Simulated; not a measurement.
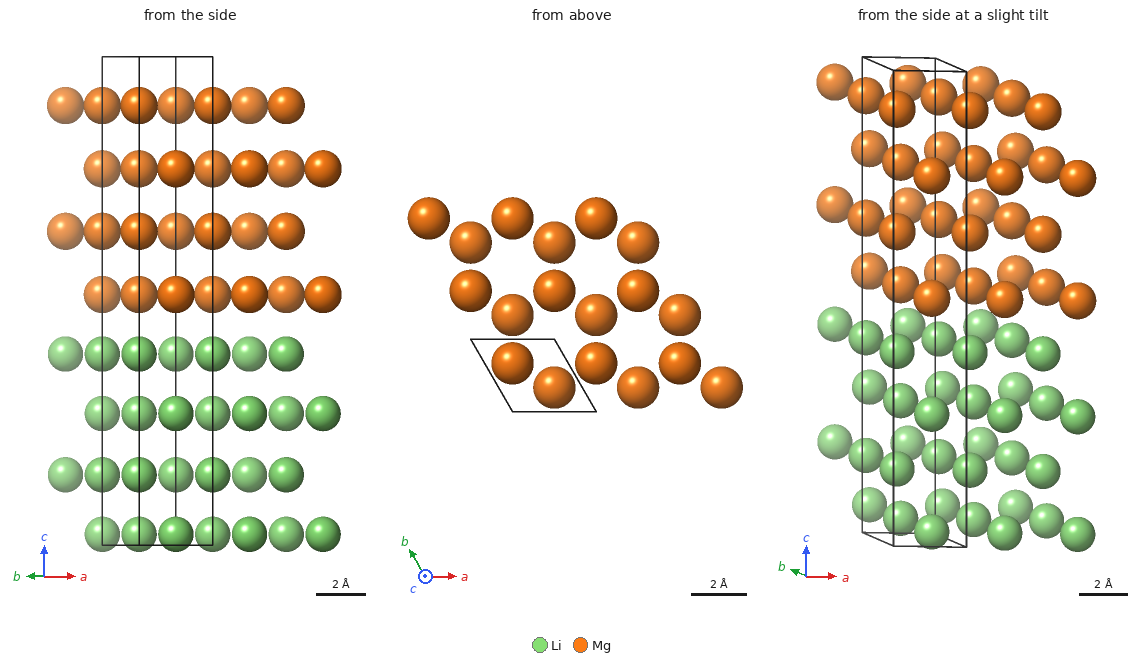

A spheres-only picture of a periodic stack of two materials, seen from the side, from above and from the side at a slight tilt; the box is the simulation cell in a reduced setting, and 3×3 cells are drawn in the plane (a layer on the cell's face shows at both ends).

**Give the two components and their Miller indices.**

Li (0 0 1) (P6_3/mmc, 4 atoms) and Mg (0 0 1) (P6_3/mmc, 4 atoms).

**Give the in-plane cell and the period of the stack.**

The in-plane vectors are 3.05 and 3.05 Å long, those of Li, to which Mg is strained; the stack repeats after 20.2 Å.

The atoms and the stacking vector were relaxed with DFT PBEsol, scalar-relativistic, plane waves, PAW, the in-plane cell held. The two parents, named as they started, are listed structures, not always the stable forms, and thin layers can change their stacking on relaxation.

Time and hardware: the PBEsol cell relaxation behind this (8 atoms in its input) took 85 s of wall time on one thread (processor not recorded). The program was a development build.
